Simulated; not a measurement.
Ni₄H: single-point calculation (part 1 of 3)

System: Ni₄H (slab, 5 atoms in the cell).
Method: DFT, PBEsol, plane waves, PAW, spin-polarised.

The structure derives from an entry of the Crystallography Open Database. Figures and captions count atoms from 1; the log counts them from 0 in places.

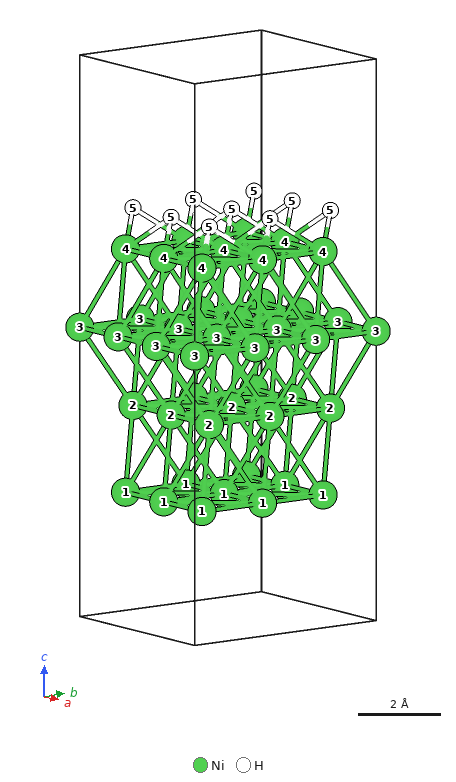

Figure 1. The structure as given in the input (ball-and-stick view of the 3 × 3 repeat of the cell, with the vacuum cut short, seen slightly off an axis; atoms are numbered from 1 in the order of the input). An atom can appear more than once, as a periodic image.

The input
```yaml
crystal:
  lattice:
    - [2.4488168674, 0.0, 0.0]
    - [-1.2244084337, 2.1207376164, 0.0]
    - [0.0, 0.0, 24.9983517986]
  atoms:
    - { symbol: Ni, position: [0.6666666667, 0.3333333333, 0.340022417], spin: 0.73 }
    - { symbol: Ni, position: [0.3333333333, 0.6666666667, 0.4200057142], spin: 0.8 }
    - { symbol: Ni, position: [0.0001940858, -0.0001940858, 0.499634744], spin: 0.8 }
    - { symbol: Ni, position: [0.6671615917, 0.3328384083, 0.5807695525], spin: 0.74 }
    - { symbol: H, position: [0.333744776, -0.333744776, 0.6155306874], spin: 1.0 }
basis:
  ecutwfc: 420
kpoints:
  mp_grid: { grid: [12, 12, 1] }
hamiltonian:
  xc: pbesol
scf:
  occupations: { method: gaussian, width: 0.1 }
  eigensolver: { kind: davidson }
output:
  forces: true
  eigenvalues: true
magnetization:
  spin_polarized: true
efield:
  axis: 3
  dipole_correction: true
  ramp_width: 0.04
```

Run on 2 threads of Intel Xeon (Granite Rapids), 32 GiB of memory available, shared host.

Launched with:
```bash
dft run input.yaml --threads 2 --pin off --max-ram 5120MiB --backend cpu --events-out ev --progress --plain --runs-dir out
```

The program's output
```
Engine: dft, x86_64-unknown-linux-gnu
Pseudopotentials: kind: paw
Pseudopotential: Ni, paw, valence charge 18, recommended cutoff 420 eV (normal), Ni.paw
Pseudopotential: H, paw, valence charge 1, recommended cutoff 420 eV (normal), H.paw
Functional definition: PBEsol
  exchange = pbesol_x
  correlation = pbesol_c
Crystal: 5 atoms, lattice volume = 129.824 Å³
Basis set: ecut = 420 eV, 2453 PW (Γ), exchange–correlation on 36×36×360 points (8 copies of the dense FFT grid, shifted against one another)
Bands: 47, of which v1, the nominal top of the filled ones, is band 37 counted from 1 (36 counted from 0)
Symmetry: 2 space group operations
k-points: 43 of 144 (time reversal used)
Non-local potential: Ni, projectors of the file, l = 0: 3, l = 1: 2, l = 2: 3, l = 3: 1
Non-local potential: H, projectors of the file, l = 0: 2, l = 1: 1
PAW form: soft (Blöchl's): semilocal exchange-correlation on the pseudo side does not see the compensation charge
PAW frozen core: Ni, regenerated for the run's functional, and the local potential with it (the file was generated under x = pbe(κ = 0.804, μ = 0.2195149727645171), c = pbe(β = 0.06672455060314922))
PAW one-centre angular grid: Ni, 590 points (default); XC on 64 Gauss nodes
PAW one-centre angular grid: H, 110 points (default); XC on 64 Gauss nodes
Initial density: superposition of atomic densities (neutral atoms: chi_scale 0, normalization atom)
Starting moments: Σ|m| = 4.07 μB on 5 of 5 sites
Initial wavefunctions: pseudopotential atomic-orbital guess
Functional: x = pbesol(κ = 0.804, μ = 0.12345679012345678), c = pbesol(β = 0.046)
iter 1 solved again at ethr=5.62e-3 eV; its pass at ethr=1.00e-1 eV (dr2=4.10e0 eV) is discarded
SCF iter   1: F=—  HF=-23230.420526 eV  |F-HF|=—  |Δ(HF+E_count)|=         —  Δρ=4.33e-2 (↑3.37e-2 ↓4.33e-2)  dr2=3.93e0  dr2_m=8.17e-1  M=2.992 μB ∫|m|=3.151 μB  β_m=1.00  ethr=5.62e-3  p=-0.000 e·Å  D=-1.97e-6 V/Å  ΔV_dip=0.00 eV  dr2_dipole=1.14e-3  V_vac-E_F(+/−)=7.26/7.26 eV  ⟨swp⟩=4.2  Hψ=20980  notcnv=0
Mixer restart at iter 1: flushing history
efield: sawtooth ramp at fractional position 0.9578 (placed from the atoms, in the widest stretch of the axis that holds none; the zero of the levels goes with the place), width 0.0400; the density the first Hamiltonian is built on has a dipole p = -0.000 e·Å; the dipole correction subtracts the counter field D = -1.97e-6 V/Å, which shifts the + side's vacuum level by +0.00 eV against the − side's; the planar-averaged density in the ramp window peaks in size at 1.2e-5 e/Å³
preconditioner: auto → LDOS  [metal: Δε(μ)=0.011 eV  Ē_g=8.584 eV  σ=0.100 eV  W_gap=0.06  n_scr=18 (ndim 8)  ℏωp=20.9 eV  f_vac=0.609  D(μ)=7.25/eV (n_scr^D=78)]
spin=Collinear: LDOS preconditioning applied to the charge; magnetization (m = ρ↑ − ρ↓) channel mixes plain (no charge-response kernel on spin).
SCF iter   2: F=—  HF=-23231.056908 eV  |F-HF|=—  |Δ(HF+E_count)|=   6.36e-1  Δρ=1.75e-2 (↑1.50e-2 ↓1.75e-2)  dr2=6.69e-1  dr2_m=8.14e-2  M=2.641 μB ∫|m|=2.923 μB  β_m=0.32  ethr=5.38e-3  p=0.005 e·Å  D=7.52e-3 V/Å  ΔV_dip=-0.19 eV  dr2_dipole=3.06e-2  V_vac-E_F(+/−)=6.40/6.59 eV  ⟨swp⟩=4.8  Hψ=10008  notcnv=0  defer=82
density mixer auto → msr1: a metal under ldos (density of states about μ 3.42 of a free-electron gas's, 18 screened modes)
SCF iter   3: F=—  HF=-23232.618762 eV  |F-HF|=—  |Δ(HF+E_count)|=    1.56e0  Δρ=1.12e-2 (↑7.61e-3 ↓1.12e-2)  dr2=1.69e-1  dr2_m=5.75e-2  M=2.608 μB ∫|m|=2.889 μB  β_m=0.50  ethr=9.16e-4  p=0.004 e·Å  D=6.05e-3 V/Å  ΔV_dip=-0.15 eV  dr2_dipole=5.71e-3  V_vac-E_F(+/−)=5.93/6.08 eV  ⟨swp⟩=5.0  Hψ=10703  notcnv=0  defer=81
SCF iter   4: F=—  HF=-23234.412018 eV  |F-HF|=—  |Δ(HF+E_count)|=    1.79e0  Δρ=1.06e-2 (↑2.35e-3 ↓1.06e-2)  dr2=1.09e-1  dr2_m=3.24e-2  M=2.394 μB ∫|m|=2.678 μB  β_m=0.66  ethr=2.32e-4  p=0.007 e·Å  D=9.11e-3 V/Å  ΔV_dip=-0.23 eV  dr2_dipole=4.31e-4  V_vac-E_F(+/−)=5.35/5.58 eV  ⟨swp⟩=4.8  Hψ=11109  notcnv=0  defer=110
SCF iter   5: F=—  HF=-23234.697408 eV  |F-HF|=—  |Δ(HF+E_count)|=   2.85e-1  Δρ=1.06e-2 (↑3.15e-3 ↓1.06e-2)  dr2=6.18e-2  dr2_m=5.11e-2  M=2.184 μB ∫|m|=2.463 μB  β_m=0.83  ethr=1.50e-4  p=0.006 e·Å  D=8.80e-3 V/Å  ΔV_dip=-0.22 eV  dr2_dipole=1.44e-3  V_vac-E_F(+/−)=5.16/5.38 eV  ⟨swp⟩=4.5  Hψ=9635  notcnv=0  defer=69
SCF iter   6: F=—  HF=-23234.747346 eV  |F-HF|=—  |Δ(HF+E_count)|=   4.99e-2  Δρ=5.97e-3 (↑2.78e-3 ↓5.97e-3)  dr2=2.91e-2  dr2_m=1.63e-2  M=1.943 μB ∫|m|=2.218 μB  β_m=0.91  ethr=8.46e-5  p=0.006 e·Å  D=8.87e-3 V/Å  ΔV_dip=-0.22 eV  dr2_dipole=1.35e-4  V_vac-E_F(+/−)=5.11/5.34 eV  ⟨swp⟩=4.4  Hψ=10435  notcnv=0  defer=33
SCF iter   7: F=—  HF=-23234.745301 eV  |F-HF|=—  |Δ(HF+E_count)|=   2.05e-3  Δρ=4.42e-3 (↑2.60e-3 ↓4.42e-3)  dr2=3.75e-2  dr2_m=1.81e-3  M=1.844 μB ∫|m|=2.119 μB  β_m=0.84  ethr=3.98e-5  p=0.002 e·Å  D=2.94e-3 V/Å  ΔV_dip=-0.07 eV  dr2_dipole=1.93e-3  V_vac-E_F(+/−)=5.04/5.12 eV  ⟨swp⟩=4.5  Hψ=11206  notcnv=0  defer=18
SCF iter   8: F=—  HF=-23234.742739 eV  |F-HF|=—  |Δ(HF+E_count)|=   2.56e-3  Δρ=1.70e-3 (↑1.50e-3 ↓1.70e-3)  dr2=9.51e-3  dr2_m=2.16e-4  M=1.860 μB ∫|m|=2.136 μB  β_m=0.66  ethr=3.98e-5  p=0.004 e·Å  D=6.06e-3 V/Å  ΔV_dip=-0.15 eV  dr2_dipole=7.93e-5  V_vac-E_F(+/−)=5.04/5.19 eV  ⟨swp⟩=4.2  Hψ=9620  notcnv=0  defer=14
iter 9 solved again at ethr=1.04e-6 eV; its pass at ethr=1.30e-5 eV (dr2=7.59e-4 eV) is discarded
SCF iter   9: F=—  HF=-23234.741096 eV  |F-HF|=—  |Δ(HF+E_count)|=   1.64e-3  Δρ=5.33e-4 (↑5.33e-4 ↓4.65e-4)  dr2=6.52e-4  dr2_m=9.35e-5  M=1.872 μB ∫|m|=2.150 μB  β_m=0.66  ethr=1.04e-6  p=0.004 e·Å  D=6.23e-3 V/Å  ΔV_dip=-0.16 eV  dr2_dipole=2.30e-7  V_vac-E_F(+/−)=5.06/5.22 eV  ⟨swp⟩=3.0  Hψ=16350  notcnv=0  defer=3
eigensolver tolerance schedule: the retry pair's looser diagonalisation over-reported the residual by 0.16 of it (diagonalisation noise at 0.18 of the residual, at the tolerance the schedule requests for it); recorded, not acted on — ethr = c·dr2/N_el stays at c = 1.0e-1
SCF iter  10: F=—  HF=-23234.741002 eV  |F-HF|=—  |Δ(HF+E_count)|=   9.44e-5  Δρ=3.20e-4 (↑2.61e-4 ↓3.20e-4)  dr2=8.52e-5  dr2_m=7.33e-5  M=1.866 μB ∫|m|=2.145 μB  β_m=0.62  ethr=8.94e-7  p=0.005 e·Å  D=6.27e-3 V/Å  ΔV_dip=-0.16 eV  dr2_dipole=9.00e-9  V_vac-E_F(+/−)=5.07/5.23 eV  ⟨swp⟩=4.1  Hψ=9185  notcnv=0  defer=3
SCF iter  11: F=—  HF=-23234.740978 eV  |F-HF|=—  |Δ(HF+E_count)|=   2.40e-5  Δρ=1.74e-4 (↑8.35e-5 ↓1.74e-4)  dr2=1.34e-5  dr2_m=1.80e-5  M=1.859 μB ∫|m|=2.137 μB  β_m=0.74  ethr=1.17e-7  p=0.005 e·Å  D=6.34e-3 V/Å  ΔV_dip=-0.16 eV  dr2_dipole=2.67e-7  V_vac-E_F(+/−)=5.07/5.23 eV  ⟨swp⟩=3.8  Hψ=9324  notcnv=0
SCF iter  12: F=—  HF=-23234.740984 eV  |F-HF|=—  |Δ(HF+E_count)|=   5.56e-6  Δρ=1.61e-4 (↑7.85e-5 ↓1.61e-4)  dr2=2.10e-5  dr2_m=1.08e-5  M=1.858 μB ∫|m|=2.135 μB  β_m=0.87  ethr=1.83e-8  p=0.005 e·Å  D=6.40e-3 V/Å  ΔV_dip=-0.16 eV  dr2_dipole=1.09e-7  V_vac-E_F(+/−)=5.07/5.23 eV  ⟨swp⟩=3.5  Hψ=9451  notcnv=0  defer=2
SCF iter  13: F=—  HF=-23234.740987 eV  |F-HF|=—  |Δ(HF+E_count)|=   3.62e-6  Δρ=8.13e-5 (↑4.90e-5 ↓8.13e-5)  dr2=1.26e-5  dr2_m=8.83e-7  M=1.860 μB ∫|m|=2.137 μB  β_m=0.69  ethr=1.83e-8  p=0.005 e·Å  D=6.44e-3 V/Å  ΔV_dip=-0.16 eV  dr2_dipole=1.41e-8  V_vac-E_F(+/−)=5.07/5.23 eV  ⟨swp⟩=4.0  Hψ=10973  notcnv=0
SCF iter  14: F=—  HF=-23234.740985 eV  |F-HF|=—  |Δ(HF+E_count)|=   1.73e-6  Δρ=1.74e-5 (↑1.74e-5 ↓1.47e-5)  dr2=5.89e-7  dr2_m=1.22e-7  M=1.859 μB ∫|m|=2.136 μB  β_m=0.63  ethr=1.73e-8  p=0.005 e·Å  D=6.49e-3 V/Å  ΔV_dip=-0.16 eV  dr2_dipole=2.36e-10  V_vac-E_F(+/−)=5.07/5.23 eV  ⟨swp⟩=3.1  Hψ=8601  notcnv=0  defer=5
SCF iter  15: F=—  HF=-23234.740986 eV  |F-HF|=—  |Δ(HF+E_count)|=   1.03e-7  Δρ=4.88e-6 (↑4.88e-6 ↓4.39e-6)  dr2=6.39e-8  dr2_m=1.09e-8  M=1.859 μB ∫|m|=2.136 μB  β_m=0.59  ethr=8.07e-10  p=0.005 e·Å  D=6.48e-3 V/Å  ΔV_dip=-0.16 eV  dr2_dipole=1.31e-8  V_vac-E_F(+/−)=5.07/5.23 eV  ⟨swp⟩=3.1  Hψ=8795  notcnv=0
SCF iter  16: F=—  HF=-23234.740986 eV  |F-HF|=—  |Δ(HF+E_count)|=   1.18e-9  Δρ=4.60e-6 (↑2.21e-6 ↓4.60e-6)  dr2=1.61e-7  dr2_m=3.64e-9  M=1.859 μB ∫|m|=2.136 μB  β_m=0.80  ethr=8.76e-11  p=0.005 e·Å  D=6.48e-3 V/Å  ΔV_dip=-0.16 eV  dr2_dipole=5.04e-8  V_vac-E_F(+/−)=5.07/5.23 eV  ⟨swp⟩=3.0  Hψ=8480  notcnv=0
SCF iter  17: F=-23234.740985 eV  HF=-23234.740986 eV  |F-HF|=4.06e-8  |Δ(HF+E_count)|=   5.24e-9  Δρ=3.85e-6 (↑1.34e-6 ↓3.85e-6)  dr2=4.32e-8  dr2_m=2.22e-9  M=1.859 μB ∫|m|=2.136 μB  ethr=8.76e-11  p=0.005 e·Å  D=6.47e-3 V/Å  ΔV_dip=-0.16 eV  dr2_dipole=5.63e-9  V_vac-E_F(+/−)=5.07/5.23 eV  ⟨swp⟩=2.0  Hψ=7272  notcnv=0
SCF 1 converged in 17 iterations: F = -23234.740985 eV  dr2 = 4.32e-8
  Residual-converged pass: ⟨swp⟩=3.0  Hψ=7920  notcnv=0  max |occ|·‖R‖ = 6.6e-6 eV (tolerance 6.7e-6 eV)  dr2=4.49e-8  dr2_m=2.18e-9  dr2_onsite=6.65e-9  max |Δocc| = 2.0e-10
  greatest PAW one-centre occupation: 1.001 electrons in one spin orbital (limit 2), on the Ni atom at site 0 (counted from 0), in its partial waves of l = 1
Starting moments: Σ|m| = 9 μB on 5 of 5 sites
iter 1 solved again at ethr=2.23e-2 eV; its pass at ethr=1.00e-1 eV (dr2=1.63e1 eV) is discarded
```

Cost: the run behind this (5 atoms in its input) took 77 s (wall time) on 2 threads of Intel Xeon 6975P-C (Granite Rapids). The machine was shared, so the time is rough. The program was a development build.
